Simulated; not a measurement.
# Charge state +1 of Li_i (void) in Si3N4 (P6_3/m)

How does the lattice of Si3N4 (P6_3/m) respond to Li_i (void) at charge +1, and which states lie at the filling edge? The model is a cell of 126 host atoms with 1 Li put in.

Calculated with an electronic-structure code; plane-wave PAW DFT, PBEsol; relaxation and single points of a defect supercell at fixed charge in a uniform background.

**1. The structure**

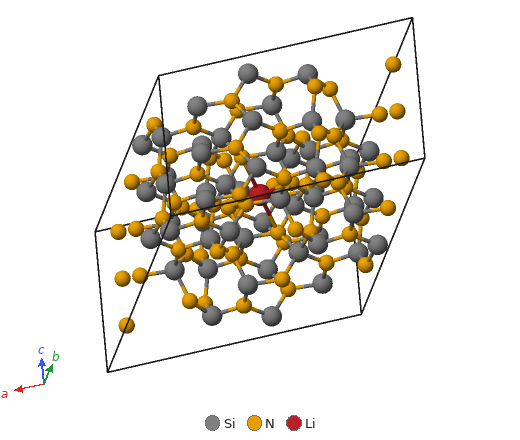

The cell as given, from a free direction (silicon grey, nitrogen orange, lithium red). Bonds to atoms that aren't drawn are left out.

The cell holds 127 atoms: 54 Si, 72 N and 1 Li. Cell: a = 13.206 Å, b = 13.206 Å, c = 8.731 Å, α = 90.0°, β = 90.0°, γ = 120.0°. It derives from Si3N4 (space group P6_3/m). Nearest the centre at fractional (0.000, 1.000, 0.667): Li127 at 0.00 Å, N121 at 2.52 Å, N117 at 2.52 Å, N112 at 2.52 Å, N76 at 2.52 Å, N69 at 2.52 Å, N84 at 2.52 Å, Si102 at 2.79 Å. The cell carries charge +1.

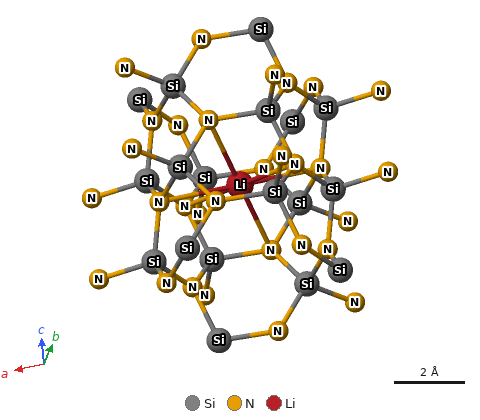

The atoms within 5 Å of the centre.

The host's dielectric constants go in as inputs: (4.29, 4.29, 4.37) for the electrons alone, (8.29, 8.29, 8.25) with the ions, from a response run on this crystal (DFPT, PBEsol) at that run's own cell.

The cell's shortest repeat is 8.7 Å.

**2. Geometry, PBEsol**

Each atom starts 0.05 Å or so off its site in a random direction: a symmetric start keeps its symmetry, and would miss off-centre moves and Jahn–Teller distortions. Forces are taken at one point at (¼, ¼, ¼). The cell holds 1 electron fewer than the neutral one, with a uniform background that keeps it neutral on the whole.

qp1.relax/input.yaml

```yaml
crystal:
  lattice:
    - [11.43668588, 6.60297367, 0.0]
    - [-11.43668588, 6.60297367, 0.0]
    - [0.0, 0.0, 2.91025578]
  atoms:
    - { symbol: Si, position: [0.01950046, 0.80655545, 0.75] }
    - { symbol: Si, position: [0.3528338, 0.47322211, 0.75] }
    - { symbol: Si, position: [0.68616713, 0.13988878, 0.75] }
    - { symbol: Si, position: [0.21294502, 0.01950046, 0.25] }
    - { symbol: Si, position: [0.54627835, 0.68616713, 0.25] }
    - { symbol: Si, position: [0.87961168, 0.3528338, 0.25] }
    - { symbol: Si, position: [0.13988878, 0.45372165, 0.25] }
    - { symbol: Si, position: [0.47322211, 0.12038832, 0.25] }
    - { symbol: Si, position: [0.80655545, 0.78705498, 0.25] }
    - { symbol: Si, position: [0.19344455, 0.21294502, 0.75] }
    - { symbol: Si, position: [0.52677789, 0.87961168, 0.75] }
    - { symbol: Si, position: [0.86011122, 0.54627835, 0.75] }
    - { symbol: Si, position: [0.12038832, 0.6471662, 0.75] }
    - { symbol: Si, position: [0.45372165, 0.31383287, 0.75] }
    - { symbol: Si, position: [0.78705498, 0.98049954, 0.75] }
    - { symbol: Si, position: [0.31383287, 0.86011122, 0.25] }
    - { symbol: Si, position: [0.6471662, 0.52677789, 0.25] }
    - { symbol: Si, position: [0.98049954, 0.19344455, 0.25] }
    - { symbol: "N", position: [0.0, 0.66666667, 0.75] }
    - { symbol: "N", position: [0.33333333, 0.33333333, 0.75] }
    - { symbol: "N", position: [0.66666667, 0.0, 0.75] }
    - { symbol: "N", position: [0.0, 0.33333333, 0.25] }
    - { symbol: "N", position: [0.33333333, 0.0, 0.25] }
    - { symbol: "N", position: [0.66666667, 0.66666667, 0.25] }
    - { symbol: "N", position: [0.21345843, 0.45653274, 0.75] }
    - { symbol: "N", position: [0.54679176, 0.12319941, 0.75] }
    - { symbol: "N", position: [0.8801251, 0.78986608, 0.75] }
    - { symbol: "N", position: [0.09025902, 0.8801251, 0.25] }
    - { symbol: "N", position: [0.42359235, 0.54679176, 0.25] }
    - { symbol: "N", position: [0.75692569, 0.21345843, 0.25] }
    - { symbol: "N", position: [0.12319941, 0.57640765, 0.25] }
    - { symbol: "N", position: [0.45653274, 0.24307431, 0.25] }
    - { symbol: "N", position: [0.78986608, 0.90974098, 0.25] }
    - { symbol: "N", position: [0.21013392, 0.09025902, 0.75] }
    - { symbol: "N", position: [0.54346726, 0.75692569, 0.75] }
    - { symbol: "N", position: [0.87680059, 0.42359235, 0.75] }
    - { symbol: "N", position: [0.1198749, 0.21013392, 0.25] }
    - { symbol: "N", position: [0.45320824, 0.87680059, 0.25] }
    - { symbol: "N", position: [0.78654157, 0.54346726, 0.25] }
    - { symbol: "N", position: [0.24307431, 0.78654157, 0.75] }
    - { symbol: "N", position: [0.57640765, 0.45320824, 0.75] }
    - { symbol: "N", position: [0.90974098, 0.1198749, 0.75] }
  supercell: [1, 1, 3]
  defects: [{ interstitial: { symbol: Li, position: [0.0, 1.0, 0.666667] } }]
total_charge: 1
basis:
  ecutwfc: 420
  xc_grid: 2
hamiltonian:
  xc: pbesol
  pseudopotentials: { kind: paw, paw: { folder: soft_1 }, xc_functional: pbe }
kpoints:
  mp_grid: { grid: [1, 1, 1], shift: [0.25, 0.25, 0.25] }
scf:
  occupations: { method: fixed }
  max_iter: 60
output:
  forces: true
  charged_corrections: { epsilon: [4.29, 4.29, 4.37], static_epsilon: [8.29, 8.29, 8.25] }
relax:
  f_tol: 0.02
  max_steps: 80
  random_displacement: { amplitude: 0.05, seed: 6572 }
checkpoint:
  write: "../qp1.relax.run"
  compress: false
  write_wavefunctions: true
  write_every: 100000
```

Started as:

```console
> dft run input.yaml --threads 4 --pin off --max-ram 15073MiB --backend cpu --events-out ev --progress --plain --runs-dir out
```

Numbers of over 12 decimals in the logs are rounded to 6 here.

Log:

```text
[... repeated set-up lines and file paths are left out, and long positions are rounded to six places ...]
Engine: dft, aarch64-unknown-linux-gnu
Pseudopotentials: kind: paw
Pseudopotential: Si, paw, valence charge 4, recommended cutoff 420 eV (normal), soft_1/Si.paw
Pseudopotential: N, paw, valence charge 5, recommended cutoff 420 eV (normal), soft_1/N.paw
Pseudopotential: Li, paw, valence charge 3, recommended cutoff 420 eV (normal), soft_1/Li.paw
Functional definition: PBEsol
  exchange = pbesol_x
  correlation = pbesol_c
Crystal: 127 atoms, lattice volume = 1318.628 Å³
Basis set: ecut = 420 eV, 25805 PW (Γ), exchange–correlation on 180×180×120 points (8 copies of the dense FFT grid, shifted against one another)
Bands: 416, of which v1, the nominal top of the filled ones, is band 289 counted from 1 (288 counted from 0)
Symmetry: 1 space group operations
k-points: 1
Non-local potential: Si, projectors of the file, l = 0: 2, l = 1: 2, l = 2: 1
Non-local potential: N, projectors of the file, l = 0: 2, l = 1: 2, l = 2: 1
Non-local potential: Li, projectors of the file, l = 0: 3, l = 1: 2, l = 2: 1
PAW form: soft (Blöchl's): semilocal exchange-correlation on the pseudo side does not see the compensation charge
PAW frozen core: Si, regenerated for the run's functional, and the local potential with it (the file was generated under x = pbe(κ = 0.804, μ = 0.219515), c = pbe(β = 0.066725))
PAW frozen core: N, regenerated for the run's functional, and the local potential with it (the file was generated under x = pbe(κ = 0.804, μ = 0.219515), c = pbe(β = 0.066725))
PAW one-centre angular grid: Si, 110 points (default); XC on 64 Gauss nodes
PAW one-centre angular grid: N, 110 points (default); XC on 64 Gauss nodes
PAW one-centre angular grid: Li, 110 points (default); XC on 64 Gauss nodes
Initial density: superposition of atomic densities (chi_scale 0.1, normalization cell, long waves kept (reshape's long-wave potential 0.19 eV rms))
Initial wavefunctions: pseudopotential atomic-orbital guess
Functional: x = pbesol(κ = 0.804, μ = 0.123457), c = pbesol(β = 0.046)
SCF iter   1: F=—  HF=-61271.135348 eV  |F-HF|=—  |Δ(HF+E_count)|=         —  Δρ=1.49e-1  dr2=3.09e2  ethr=3.10e-3  ⟨swp⟩=7.0  Hψ=1647  notcnv=0  defer=123
preconditioner: auto → Resta (q_TF=auto, 2.378 Å⁻¹)  ε∞=3.6  [insulator: Δε(μ)=5.995 eV  Ē_g=15.359 eV  n_scr=282 (ndim 8)  ℏωp=24.5 eV  f_vac=0.007  ε∞_Penn≈3.6]
SCF iter   2: F=—  HF=-61177.024897 eV  |F-HF|=—  |Δ(HF+E_count)|=    9.41e1  Δρ=4.86e-2  dr2=1.80e1  ethr=3.10e-3  ⟨swp⟩=4.0  Hψ=946  notcnv=0  defer=121
SCF iter   3: F=—  HF=-61173.633547 eV  |F-HF|=—  |Δ(HF+E_count)|=    3.39e0  Δρ=2.38e-2  dr2=4.15e0  ethr=3.10e-3  ⟨swp⟩=2.0  Hψ=430  notcnv=0  defer=121
SCF iter   4: F=—  HF=-61173.015899 eV  |F-HF|=—  |Δ(HF+E_count)|=   6.18e-1  Δρ=2.50e-3  dr2=9.01e-2  ethr=7.18e-4  ⟨swp⟩=4.0  Hψ=586  notcnv=0  defer=125
SCF iter   5: F=—  HF=-61173.040826 eV  |F-HF|=—  |Δ(HF+E_count)|=   2.49e-2  Δρ=1.47e-3  dr2=3.06e-2  ethr=1.56e-5  ⟨swp⟩=3.0  Hψ=587  notcnv=0  defer=125
SCF iter   6: F=—  HF=-61173.046142 eV  |F-HF|=—  |Δ(HF+E_count)|=   5.32e-3  Δρ=3.26e-4  dr2=1.93e-3  ethr=5.30e-6  ⟨swp⟩=3.0  Hψ=543  notcnv=0  defer=125
SCF iter   7: F=—  HF=-61173.047584 eV  |F-HF|=—  |Δ(HF+E_count)|=   1.44e-3  Δρ=1.19e-4  dr2=2.70e-4  ethr=3.35e-7  ⟨swp⟩=2.0  Hψ=638  notcnv=0  defer=125
SCF iter   8: F=—  HF=-61173.047949 eV  |F-HF|=—  |Δ(HF+E_count)|=   3.65e-4  Δρ=8.92e-5  dr2=1.06e-4  ethr=4.68e-8  ⟨swp⟩=2.0  Hψ=583  notcnv=0  defer=125
SCF iter   9: F=-61173.047963 eV  HF=-61173.047959 eV  |F-HF|=3.21e-6  |Δ(HF+E_count)|=   1.04e-5  Δρ=1.64e-5  dr2=3.96e-6  ethr=1.73e-9  ⟨swp⟩=3.0  Hψ=1558  notcnv=0
SCF 1 converged in 9 iterations: F = -61173.047963 eV  dr2 = 3.96e-6
  greatest PAW one-centre occupation: 0.999 electrons in one spin orbital (limit 2), on the Li atom at site 126 (counted from 0), in its partial waves of l = 0
relax step   1: F+E_penalty+E_count = -61173.04796269 eV  Δ(F+E_penalty+E_count) = +0.000e0 eV  max|allowed force component| = 3.191e0 eV/Å  Δτ_max = 0.0000 Å  (9 SCF iters, dr2 threshold 1.00e-5 eV, accepted)
[... the SCF cycles and remarks between the steps are left out from here to the last step ...]
relax step   2: F+E_penalty+E_count = -61176.32098037 eV  Δ(F+E_penalty+E_count) = -3.273e0 eV  max|allowed force component| = 1.873e0 eV/Å  Δτ_max = 0.0536 Å  (6 SCF iters, dr2 threshold 1.00e-4 eV, accepted)
relax step   3: F+E_penalty+E_count = -61177.91555931 eV  Δ(F+E_penalty+E_count) = -1.595e0 eV  max|allowed force component| = 2.038e-1 eV/Å  Δτ_max = 0.0754 Å  (5 SCF iters, dr2 threshold 1.00e-4 eV, accepted)
relax step   4: F+E_penalty+E_count = -61177.92912149 eV  Δ(F+E_penalty+E_count) = -1.356e-2 eV  max|allowed force component| = 1.021e-1 eV/Å  Δτ_max = 0.0476 Å  (5 SCF iters, dr2 threshold 2.59e-6 eV, accepted)
relax step   5: F+E_penalty+E_count = -61177.93745449 eV  Δ(F+E_penalty+E_count) = -8.333e-3 eV  max|allowed force component| = 1.495e-2 eV/Å  Δτ_max = 0.0399 Å  (6 SCF iters, dr2 threshold 6.52e-7 eV, accepted)
iter 1 solved again at ethr=6.58e-11 eV; its pass at ethr=3.10e-3 eV (dr2=3.80e-7 eV) is discarded
SCF iter   1: F=—  HF=-61177.937800 eV  |F-HF|=—  |Δ(HF+E_count)|=         —  Δρ=5.41e-6  dr2=3.81e-7  ethr=6.58e-11  ⟨swp⟩=1.0  Hψ=928  notcnv=0  defer=123
SCF iter   2: F=—  HF=-61177.937455 eV  |F-HF|=—  |Δ(HF+E_count)|=   3.45e-4  Δρ=2.04e-6  dr2=7.35e-8  ethr=1.73e-11  ⟨swp⟩=3.0  Hψ=1503  notcnv=0
SCF iter   3: F=-61177.937455 eV  HF=-61177.937455 eV  |F-HF|=1.36e-8  |Δ(HF+E_count)|=   2.25e-8  Δρ=1.15e-6  dr2=2.67e-8  ethr=1.27e-11  ⟨swp⟩=2.0  Hψ=1002  notcnv=0
SCF 6 converged in 3 iterations: F = -61177.937455 eV  dr2 = 2.67e-8
relax step   6: F+E_penalty+E_count = -61177.93745464 eV  Δ(F+E_penalty+E_count) = -1.512e-7 eV  max|allowed force component| = 1.500e-2 eV/Å  Δτ_max = 0.0000 Å  (3 SCF iters, accepted)
NSCF: frozen V_eff on 1 k-points
the band table was solved once a step of the walk had ended and its energy, with any forces and stress, was formed, with the checks that follow a solve (2248 applications of the Hamiltonian). They found nothing against the state; [...]
SCF converged after 3 iterations
Free energy (F): -61177.937455 eV
Harris-Foulkes:  -61177.937455 eV  (|F-HF|=1.36e-8)
Internal energy: -61177.937455 eV  (E = F + TS)
E sigma→0 (E₀):  -61177.937455 eV
Fermi energy:    7.956928 eV
--- Per-component energies (eV) ---
  E_band       = 444.733479
  E_kinetic    = 11954.137219
  E_local      = -18099.404285  (includes V_loc(G=0)·N_el)
  E_nonlocal   = 3648.657737
  E_hartree    = 6343.904900
  E_xc         = -7375.018965
  E_vxc        = -8133.197011  (∫ρ·V_xc dr)
  E_paw        = -35816.496132  (= ΣΔE_a)
  E_vpaw       = -1613.333249  (= ΣTr[D̂ρ^β])
  E_aug_tail   = 0.064708  (compensation charges beyond the density's cutoff)
  E_ewald      = -21837.510031
  E_core_change = 3.727392  (= ΣΔE_core)
  E_smearing   = -0.000000  (= −TS)
  E_closure    = -0.000000  (closes the sum)
  E_deformation_potential = 16.402144  (in the stress; not in F)
  Σ components = -61177.937455   (vs F -61177.937455, Δ=0.00e0)
--- Forces (eV/Å), atoms counted from 1 ---
  atom   1  Si     0.00319999     0.00280243     0.00732779
  atom   2  Si     0.00241763    -0.00647037    -0.00615440
  [... 66 atoms left out ...]
  atom  69  N     -0.00354991    -0.00019493     0.00123989
  [... 6 atoms left out ...]
  atom  76  N     -0.00345789     0.00556593    -0.00934129
  [... 7 atoms left out ...]
  atom  84  N     -0.00019216    -0.00067953    -0.00020227
  [... 3 atoms left out ...]
  atom  88  Si     0.00692977    -0.01074559     0.00495244
  [... 4 atoms left out ...]
  atom  93  Si     0.00259698     0.00209110    -0.00409456
  [... 8 atoms left out ...]
  atom 102  Si     0.00621539     0.00368856     0.00078969
  [... 9 atoms left out ...]
  atom 112  N     -0.00507228    -0.00209610    -0.00063505
  [... 4 atoms left out ...]
  atom 117  N     -0.00565262     0.00446273     0.00025906
  [... 3 atoms left out ...]
  atom 121  N     -0.00520304    -0.00522872     0.00628595
  [... 5 atoms left out ...]
  atom 127  Li     0.00510251     0.00088467    -0.00030054
  max |Σ_I F_I| component: 9.80e-5 eV/Å
--- Charged-cell corrections in eV (Makov–Payne, q = +1.000 e, ε = [8.290, 8.290, 8.250]) ---
  F (periodic)     = -61177.937455  (uncorrected; the corrections below are reported, never added to it)
  E_corr1          = +0.218289  (monopole, q²α_M/2ε̄L, of the cell on which ε is isotropic)
  F Makov-Payne    = -61177.719165  (F + E_corr1; no measured alignment; for a localised charge, not one spread in a band: unchecked)
  no potential alignment in this run, which stands beside a crystal: run the host's input off dft write-host-input, and read the two finished runs by dft place-levels (neither reads a slab, a wire or a sheet, whose cell leaves a vacuum)
--- Band table (eV) ---
  k-point 0: bands = ["-36.9223", "-9.7712", "-9.6075", "-9.5730", [... 408 left out ...] "17.1911", "17.2286", "17.2394", "17.2545"]
--- Relaxed structure (6 steps of the walk, 6 accepted, 0 SCFs on fresh bases) ---
  F+E_penalty+E_count = -61177.93745464 eV   max|allowed force component| = 1.500e-2 eV/Å
  atoms:
    - { symbol: Si, position: [0.019634, 0.806471, 0.249165] }
    - { symbol: Si, position: [0.352969, 0.473808, 0.249703] }
    [... 66 atoms left out ...]
    - { symbol: N, position: [0.883919, 0.796570, 0.583949] }
    [... 6 atoms left out ...]
    - { symbol: N, position: [0.203789, 0.087698, 0.583977] }
    [... 7 atoms left out ...]
    - { symbol: N, position: [0.912760, 0.116506, 0.583903] }
    [... 3 atoms left out ...]
    - { symbol: Si, position: [0.216185, 0.020857, 0.750918] }
    [... 4 atoms left out ...]
    - { symbol: Si, position: [0.804720, 0.784324, 0.750921] }
    [... 8 atoms left out ...]
    - { symbol: Si, position: [0.979623, 0.195685, 0.750923] }
    [... 9 atoms left out ...]
    - { symbol: N, position: [0.087694, 0.884079, 0.748987] }
    [... 4 atoms left out ...]
    - { symbol: N, position: [0.796476, 0.912805, 0.748940] }
    [... 3 atoms left out ...]
    - { symbol: N, position: [0.116366, 0.203900, 0.749017] }
    [... 5 atoms left out ...]
    - { symbol: Li, position: [7.053068099941641e-5, 0.000430, 0.666722] }
```

The job ended after 3 min (4 threads of Arm Neoverse V1, shared host; peak memory 3.1 GiB).

Relaxation path:

```tsv
step	energy less that of the first step (eV)	largest force component (eV/Å)
1	0.0000	3.1912
2	-3.2730	1.8730
3	-4.8676	0.2038
4	-4.8812	0.1021
5	-4.8895	0.0150
6	-4.8895	0.0150
```

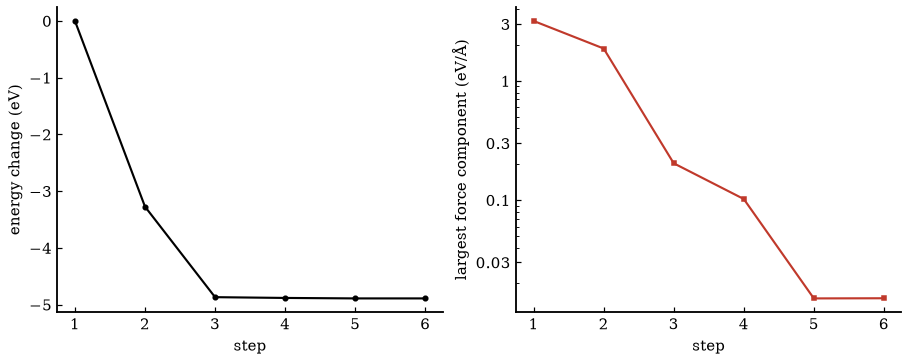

Energy and largest force along the relaxation.

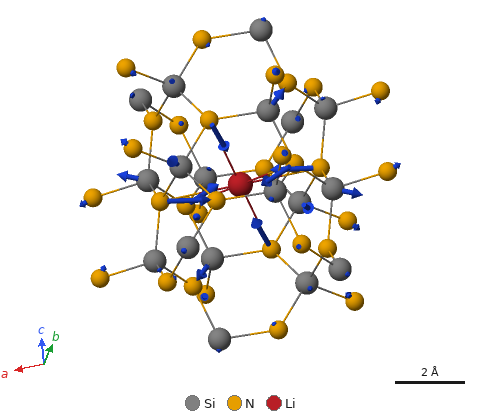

Displacements in the relaxation from the typed sites near the centre, exaggerated, the mean shift taken out; the longest in the cell stands for 0.07 Å.

The atoms that moved most (Å, from the sites as typed, ahead of the random displacement, the mean shift of all atoms taken out):

```tsv
atom	dx	dy	dz	length
N76	-0.042	-0.062	0.007	0.075
N121	0.032	-0.067	-0.007	0.075
N84	0.074	-0.005	0.007	0.075
N117	0.042	0.061	-0.008	0.074
N69	-0.032	0.067	0.007	0.074
N112	-0.073	0.006	-0.007	0.074
Si88	0.023	0.028	0.010	0.037
Si102	-0.034	0.006	0.010	0.036
```

The largest force component ends at 0.0150 eV/Å, within the tolerance of 0.02 eV/Å. The energy fell by 4.89 eV, counted from the randomly displaced start.

Neighbours of Li127 at the end:

```tsv
atom	distance (Å)
N121	2.443
N84	2.443
N117	2.444
N76	2.447
N69	2.448
N112	2.448
Si102	2.821
Si57	2.823
Si52	2.824
Si93	2.825
Si88	2.826
Si43	2.827
```

(Continued in part 2 of 2.)

[Logs are printed without paths, hosts, clocks, repeated set-up lines and the standing remarks that a program may print on its own settings, such as how far it seeks lower states.]

[Hosts, paths, dates, database ids (printed as entryN), source tags and the programs' standing remarks are cut or masked in the printed files.]

[A defect's name tells the site on which it was built; relaxed atoms can leave that site.]

[For some hosts the program warned that the k-mesh of the response run may be too coarse for force constants and the static dielectric constant; such warnings are not shown here.]
